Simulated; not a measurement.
# TiO₂: conductivity and thermopower by direction

Anatase (TiO₂) in the tetragonal space group I4₁/amd, with a = 3.784 Å and c = 9.515 Å. The plot compares the c axis with directions perpendicular to it, at 300 K. The bands were computed in the unnamed code with PBE and spin–orbit coupling on 16 × 16 × 16 k-points. The Boltzmann equation is solved for rigid bands with a constant relaxation time τ. The run uses the measured cell.

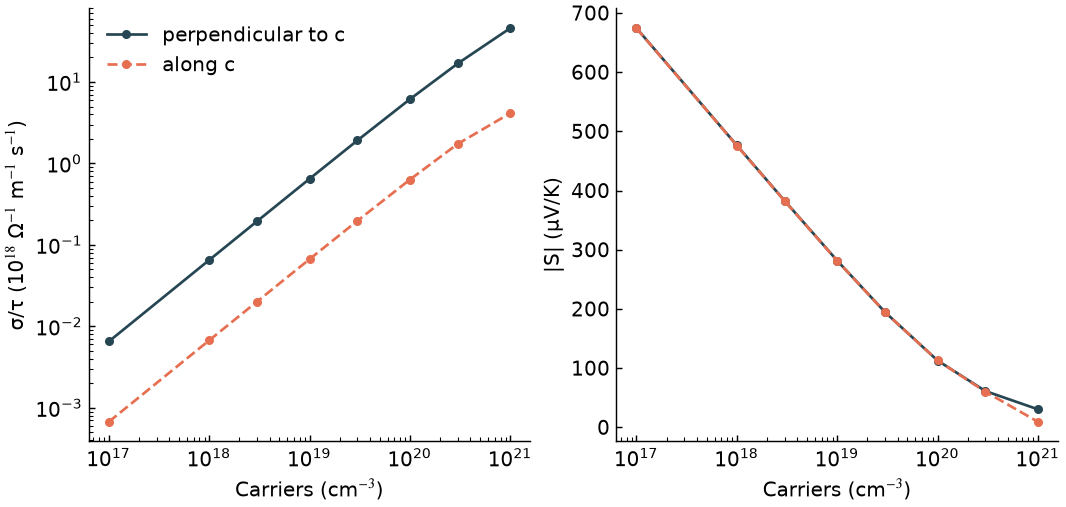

At 10²⁰ electrons per cm³ σ/τ is 9.7 times as large perpendicular to c as along it, and |S| is 113 µV/K in both. That is typical of a band with unequal masses: the masses set the conductivity in each direction, while the Seebeck coefficient depends mainly on where the Fermi level lies. The ratio is that of σ/τ; a relaxation time that depends on direction would change it.

Wall times in the study that this comes from, which may hold more runs than are used here (unnamed code, PBE, spin-orbit, TiO2, 6 atoms, k-mesh 10×10×10, cutoff 420 eV), all on 4 threads of Arm Neoverse V2, shared host:

| run | dense mesh | runs | wall time |
| --- | --- | --- | --- |
| SCF | – | 1 | 34 s |
| SCF, dense-mesh levels and bands, from a saved state | 16×16×16 | 1 | 2.9 min |
| SCF and states at listed k-points, from a saved state | – | 2 | 29 to 87 s each |
